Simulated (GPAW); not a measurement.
# Ca₃BiN: electron bands

Ca₃BiN (space group Pm3̄m, No. 221), a = 4.888 Å. The plot shows bands calculated in GPAW with the LDA functional (a plane-wave cutoff of 600 eV). Dots are the computed points. Zero is the top of the valence band.

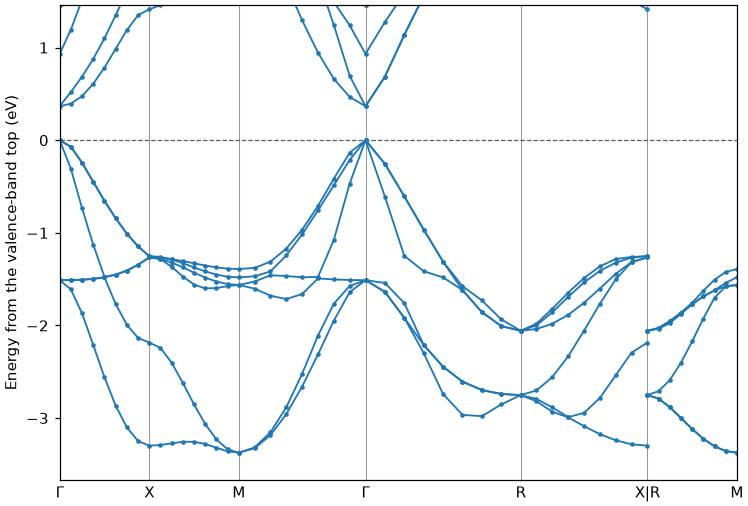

## Questions

1. Where on the path does the valence band peak?
2. Where is the bottom of the conduction band?
3. Is the gap on this path direct, and how large is it?

## Answers

1. At Γ.
2. At Γ.
3. Direct, 0.37 eV.

Spin–orbit coupling is left out; with Bi in the crystal it would split and shift some of these bands, gaps included.

Wall times in the study that this comes from, which may hold more runs than are used here (GPAW, LDA, Ca3BiN, 5 atoms, cutoff 600 eV), all on 4 MPI ranks of Intel Xeon Platinum 8175M at 2.50GHz (Skylake/Cascade Lake), shared host:

| run | k-mesh | wall time |
| --- | --- | --- |
| SCF | 6×6×6 | 33 s |
| bands | – | 72 s |

Each time is that of one step. Some steps read the files of earlier runs, which need not all be listed here.
